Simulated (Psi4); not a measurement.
# C4H6 (Bicyclo[1.1.0]butane) at revPBE/cc-pVDZ

Aim: the energy change on altering one bond length of C4H6 (Bicyclo[1.1.0]butane) at revPBE/cc-pVDZ, from 2 runs. 

Program for the calculation: Psi4 1.11.

1 further run of the same task is left out (set aside as unsound or not needed).

**Experimental background.**

NIST CCCBDB quotes, for the gas: dipole moment 0.68 D.

The runs below are set against these values where they give the same quantity.

## 1. The molecule

The species is C4H6 (10 atoms), meant as a singlet with charge 0. As SMILES, `C1C2CC12`. The shape is that of a PBE0-D4/def2-TZVP optimisation.

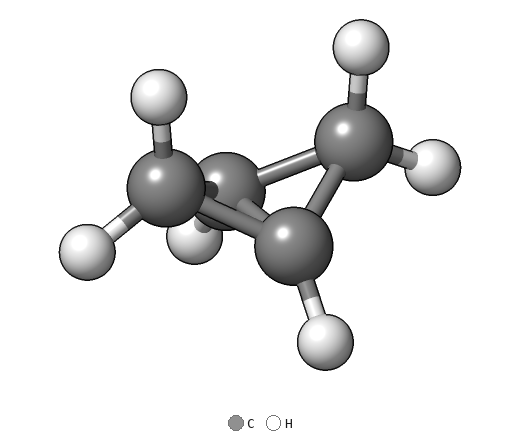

The structure, seen from a chosen angle (carbon grey, hydrogen white).

## 2. Energy and gradient at revPBE/cc-pVDZ

Input file c4h6.py:

```python
import psi4

psi4.set_memory(2200000000)
psi4.set_num_threads(1)
psi4.set_output_file('psi4.out', False)

mol = psi4.geometry("""
0 1
C     -0.94554336     1.75033993    -0.95669275
C     -0.90721972    -1.04609569    -0.64211004
C      0.44280063    -1.16091545     1.82460616
C      1.44051933     0.42093649    -0.27845114
H     -1.09819544     2.46921064    -2.87295063
H     -1.88794978     2.90556730     0.46700802
H     -1.32430117    -2.52338909    -1.98024401
H     -0.39062529    -0.23417486     3.46660809
H      1.45881188    -2.89273606     2.24962447
H      3.21170293     0.31123789    -1.27739817
units bohr
symmetry c1
no_reorient
no_com
""")

psi4.set_options({
    'puream': True,
    'e_convergence': 1e-09,
    'd_convergence': 1e-08,
    'scf_type': 'pk',
    'dft_radial_points': 99,
    'dft_spherical_points': 590,
})

result, w = psi4.gradient('revpbe/cc-pVDZ', molecule=mol, return_wfn=True)
print('gradient / Eh bohr^-1')
print(result.np.round(6))
print(f'energy = {w.energy():.10f} Eh')
```

Run with:

```sh
python c4h6.py
```

psi4.out:

```text
[...]
  Running in c1 symmetry.
[...]
  Nuclear repulsion =  116.967317420389790
[...]
  Multiplicity = 1
[...]
  Nalpha       = 15
  Nbeta        = 15
[...]
    Number of basis functions: 86
[...]
   @RKS iter   1:  -155.45565172078162    3.71119e-01   1.03016e-02 ADIIS/DIIS
[...]
   @RKS iter  11:  -155.91531466737410   -9.69180e-12   7.62709e-09 DIIS
[...]
    Orbital Energies [Eh]
    ---------------------
    Doubly Occupied:
       1A     -9.917098     2A     -9.916904     3A     -9.915881
       4A     -9.915838     5A     -0.851056     6A     -0.620326
       7A     -0.514194     8A     -0.512049     9A     -0.463643
      10A     -0.382726    11A     -0.373275    12A     -0.318627
      13A     -0.280336    14A     -0.271635    15A     -0.207858
[...]
  @RKS Final Energy:  -155.91531466737410
   => Energetics <=
    Nuclear Repulsion Energy =            116.9673174203897901
    One-Electron Energy =                -439.5587044156241632
    Two-Electron Energy =                 190.6102403789361688
    DFT Exchange-Correlation Energy =     -23.9341680510759183
    Empirical Dispersion Energy =           0.0000000000000000
    VV10 Nonlocal Energy =                  0.0000000000000000
    Total Energy =                       -155.9153146673741048
[...]
 Multipole Moments:
 ------------------------------------------------------------------------------------
     Multipole            Electronic (a.u.)      Nuclear  (a.u.)        Total (a.u.)
 ------------------------------------------------------------------------------------
 L = 1.  Multiply by 2.5417464519 to convert [e a0] to [Debye]
 Dipole X            :         -0.0290413            0.1527844            0.1237431
 Dipole Y            :          0.0335822           -0.1786925           -0.1451103
 Dipole Z            :          0.0495793           -0.2632388           -0.2136596
 Magnitude           :                                                    0.2863910
[...]
  -Total Gradient:
     Atom            X                  Y                   Z
    ------   -----------------  -----------------  -----------------
       1        0.004014725518    -0.006997840681     0.002331781940
       2        0.014370541917     0.009147572743     0.002406652365
       3       -0.000949323196     0.003415204511    -0.007619979111
       4       -0.014560802406    -0.008937414598    -0.002083415497
       5        0.000987206489    -0.004291746365     0.010883804678
       6        0.005585137739    -0.007066170094    -0.007541051724
       7        0.002722045436     0.009022968107     0.008085246775
       8        0.004459964507    -0.004705727442    -0.009794651859
       9       -0.005770127973     0.009875704909    -0.002651702668
      10       -0.010859307051     0.000537378394     0.005983210779
[...]
```

Standard output:

```text
gradient / Eh bohr^-1
[[ 0.004015 -0.006998  0.002332]
 [ 0.014371  0.009148  0.002407]
 [-0.000949  0.003415 -0.00762 ]
 [-0.014561 -0.008937 -0.002083]
 [ 0.000987 -0.004292  0.010884]
 [ 0.005585 -0.007066 -0.007541]
 [ 0.002722  0.009023  0.008085]
 [ 0.00446  -0.004706 -0.009795]
 [-0.00577   0.009876 -0.002652]
 [-0.010859  0.000537  0.005983]]
energy = -155.9153146674 Eh
```

Run time: 35 s. Hardware: 1 thread of Intel Xeon Platinum 8375C at 2.90GHz (Ice Lake), shared host; peak memory 1 GiB.

## 3. The distorted shape

Input file job.json:

```json
{
  "schema_name": "qcschema_input",
  "schema_version": 1,
  "molecule": {
    "schema_name": "qcschema_molecule",
    "schema_version": 2,
    "symbols": ["C", "C", "C", "C", "H", "H", "H", "H", "H", "H"],
    "geometry": [-0.8234217, 1.17524146, 0.57631734, -0.78509806, -1.62119415, 0.89090004, 0.56492229, -1.73601391, 3.35761625, 1.56264099, -0.15416197, 1.25455894, -1.09819544, 2.46921064, -2.87295063, -1.76582812, 2.33046884, 2.0000181, -1.20217951, -3.09848755, -0.44723392, -0.26850363, -0.80927332, 4.99961817, 1.58093354, -3.46783452, 3.78263455, 3.33382459, -0.26386057, 0.25561191],
    "molecular_charge": 0,
    "molecular_multiplicity": 1,
    "fix_symmetry": "c1"
  },
  "driver": "gradient",
  "model": {
    "method": "revpbe",
    "basis": "cc-pVDZ"
  },
  "keywords": {
    "puream": true,
    "e_convergence": 1e-09,
    "d_convergence": 1e-08,
    "scf_type": "pk",
    "dft_radial_points": 99,
    "dft_spherical_points": 590
  }
}
```

Run with:

```sh
psi4 --qcschema job.json -n 1 --memory 2200MB
```

stdout, shortened:

```text
[...]
  Running in c1 symmetry.
[...]
  Nuclear repulsion =  114.547082878054240
[...]
  Multiplicity = 1
[...]
  Nalpha       = 15
  Nbeta        = 15
[...]
    Number of basis functions: 86
[...]
   @RKS iter   1:  -155.14584433313505    5.01699e-01   1.14596e-02 ADIIS/DIIS
[...]
   @RKS iter  12:  -155.79893633217330   -4.91696e-12   8.17493e-09 DIIS
[...]
  @RKS Final Energy:  -155.79893633217330
   => Energetics <=
    Nuclear Repulsion Energy =            114.5470828780542405
    One-Electron Energy =                -434.4031938204607854
    Two-Electron Energy =                 187.8187458597860768
    DFT Exchange-Correlation Energy =     -23.7615712495528477
    Empirical Dispersion Energy =           0.0000000000000000
    VV10 Nonlocal Energy =                  0.0000000000000000
    Total Energy =                       -155.7989363321732981
[...]
 Multipole Moments:
 ------------------------------------------------------------------------------------
     Multipole            Electronic (a.u.)      Nuclear  (a.u.)        Total (a.u.)
 ------------------------------------------------------------------------------------
 L = 1.  Multiply by 2.5417464519 to convert [e a0] to [Debye]
 Dipole X            :          0.3132721           -0.0874619            0.2258101
 Dipole Y            :         -0.7083017            0.2927310           -0.4155708
 Dipole Z            :          0.8361325           -0.6174297            0.2187027
 Magnitude           :                                                    0.5210760
[...]
  -Total Gradient:
     Atom            X                  Y                   Z
    ------   -----------------  -----------------  -----------------
       1       -0.000821735920    -0.009752558226     0.044690156926
       2        0.022574381065     0.008348513978     0.013381520957
       3        0.002884584599    -0.002950063175    -0.006699873576
       4       -0.019654532857    -0.018043872389     0.006826429609
       5       -0.005092738667     0.024137367519    -0.064575600369
       6        0.009632919467    -0.016605517433     0.004810398254
       7        0.003919520380     0.009173931978     0.007259587681
       8        0.004141667084    -0.004209121439    -0.009743621842
       9       -0.006277102398     0.010242225181    -0.000852994106
      10       -0.011307166442    -0.000340268921     0.004902751746
[...]
```

It took 35 s on 1 thread of Intel Xeon Platinum 8375C at 2.90GHz (Ice Lake), shared host; peak memory 1 GiB.

## 4. Results

At revPBE/cc-pVDZ:

| quantity | value |
| --- | --- |
| first shape: total energy | -155.91531 Eh |
| first shape: dipole moment | 0.73 D |
| first shape: HOMO energy | -5.66 eV |
| first shape: LUMO energy | 1.39 eV |
| first shape: HOMO–LUMO gap | 7.05 eV |
| first shape: largest force on an atom | 0.885 eV/Å |
| distorted shape: total energy | -155.79894 Eh |
| distorted shape: dipole moment | 1.32 D |
| distorted shape: HOMO energy | -5.92 eV |
| distorted shape: LUMO energy | -2.52 eV |
| distorted shape: HOMO–LUMO gap | 3.40 eV |
| distorted shape: largest force on an atom | 3.555 eV/Å |
| energy change with the C1–H5 bond stretched from 1.086 to 1.955 Å | 3.167 eV |

What this shows: One bond (distorted shape) is far stretched, which a spin-restricted single reference describes badly; a broken-symmetry solution may lie lower. With the C1–H5 bond stretched from 1.086 to 1.955 Å the energy rises by 3.17 eV (73 kcal/mol). The first shape isn't relaxed at this level, so the change isn't measured from a minimum. A restricted reference can't describe the breaking bond well at this length. The largest force (first shape) is 0.89 eV/Å: the shape isn't a stationary point for this species at this level. The measured dipole moment is 0.68 D (NIST CCCBDB); the computed value is 0.05 D (7 %) too high.
